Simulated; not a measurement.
**What do other settings change for P6_3/mmc (COD entry) Sr2MgAl3, size series (48 atoms)?**

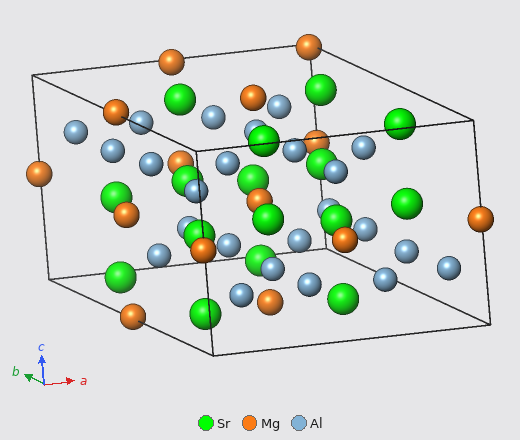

The cell (strontium green, magnesium orange, aluminium light blue). Some periodic images of atoms are drawn too.

The cell holds 48 atoms: 16 Sr, 8 Mg and 24 Al. Cell: a = 12.740 Å, b = 12.740 Å, c = 10.140 Å, α = 90.0°, β = 90.0°, γ = 120.0°. It derives from Sr2MgAl3 (P6_3/mmc, COD entry), repeated 2×2×1. P6_3/mmc (COD entry) Sr2MgAl3 (cell 6.37, 6.37, 10.14, 90, 90, 120), 2 x 2 x 1 conventional cells; every coordinate displaced by a Gaussian of 0.08 Å.

Geometry: as built.

Reference run: Kohn-Sham DFT, LDA, PAW (set soft_2), plane waves, cutoff 420 eV, k-mesh 3×3×4, cold smearing of 0.15 eV.

| Property | Result |
| --- | --- |
| r.m.s. force component | 0.1672 eV/Å |
| pressure | -6.244 GPa |
| spacing of highest filled and lowest empty level | 0.0129 eV |
| SCF cycles | 7 |
| time | 5.9 min on 4 threads of Arm Neoverse V1, shared host |

**Question.** The cell is repeated and solved at Γ. How do error, time and memory go?
- plane waves, 48 atoms (1×1×1)
- support functions, 48 atoms (1×1×1)
- plane waves, 96 atoms (1×1×2)
- support functions, 96 atoms (1×1×2)

Differences are against the typed cell on a 3×3×4 mesh, which samples like Γ on 1728 atoms (r.m.s. force component 0.167 eV/Å). Every repeated cell is solved at Γ, and forces are averaged over the copies of each atom. Hardware: 4 threads of Arm Neoverse V1, shared host.

```tsv
atoms	repeats	basis	Δ force, r.m.s. (meV/Å)	Δ energy (meV/atom)	less plane waves of the same size (meV/atom)	spread among copies (meV/Å)	SCF cycles	time	host memory (GiB)
48	1×1×1	plane waves	101	26.6	-	-	9	7.1 s	1.1
48	1×1×1	support functions	101	26.2	-0.37	-	12	67 s	2.3
96	1×1×2	plane waves	77.8	-13.0	-	0	8	36 s	3.0
96	1×1×2	support functions	77.8	-13.4	-0.39	0.058	11	2 min	4.1
```

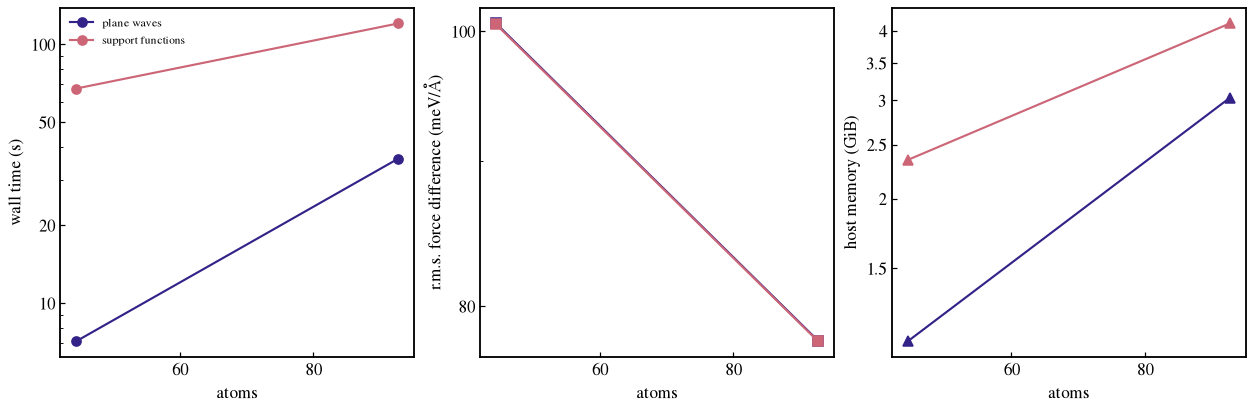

Time, error and memory against the number of atoms.

Repeating the cell at Γ samples more k-points: in plane waves the energy difference from the dense mesh goes from 26.6 meV/atom at 48 atoms to -13.0 at 96, and the force difference from 101 to 78 meV/Å. At equal size the support functions lie 0.37 to 0.39 meV/atom below plane waves, likely because their grid holds more waves than 420 eV; no run tests this. At the largest size the support functions' forces differ from the reference by 47 % of the r.m.s. force, which holds the difference of sampling between the two as well as that of the basis.

[Logs are printed without paths, hosts, clocks, repeated set-up lines and the standing remarks that a program may print on its own settings, such as how far it seeks lower states.]

[Hosts, paths, dates, database ids (printed as entryN), source tags and the programs' standing remarks are cut or masked in the printed files.]
